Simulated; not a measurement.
# 1T-GeI₂ monolayer: X-ray emission and the states behind it

1T-GeI₂ monolayer, a = 4.232 Å in the plane. Calculated with the r²SCAN functional (a plane-wave cutoff of 500 eV and 6 × 6 × 1 k-points). Each emission line was made from the density of states around the emitting atom, broadened by 0.8 eV (Gaussian, full width), by the core hole's lifetime and by 0.05 eV more for each eV of depth, for the lifetime of the hole that is left in the band, without transition matrix elements; energies count from the valence-band top, not from the core level.

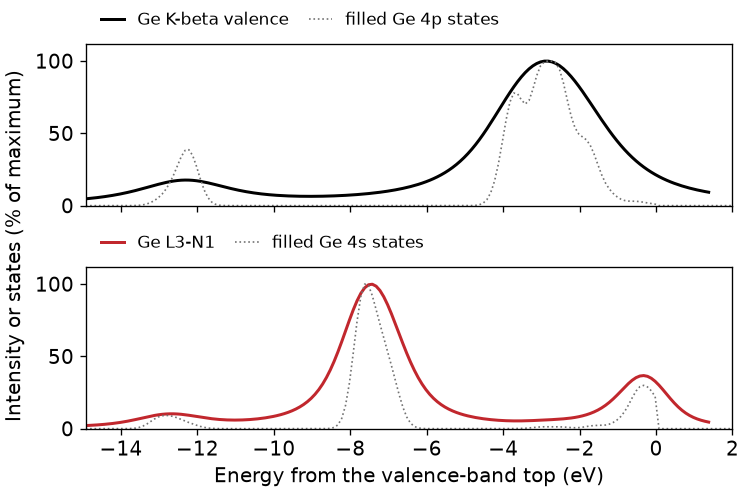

Maxima of at least 15 % of a line's height: Ge K-beta valence at −12.3 eV (18 %) and −2.8 eV (100 %); Ge L3-N1 at −7.4 eV (100 %) and −0.3 eV (37 %). Each line shows only some of the states around its own atom: Ge K-beta valence the p states of Ge; Ge L3-N1 the s states of Ge.

The run has no spin–orbit coupling, which matters for I.

Measured cost: 8.1 s on 2 threads of AMD EPYC 9R45 (Zen 5), shared host (SCF, states at listed k-points, fields at the nuclei and DOS, r2SCAN, GeI2, 3 atoms, k-mesh 6×6×1, cutoff 500 eV).
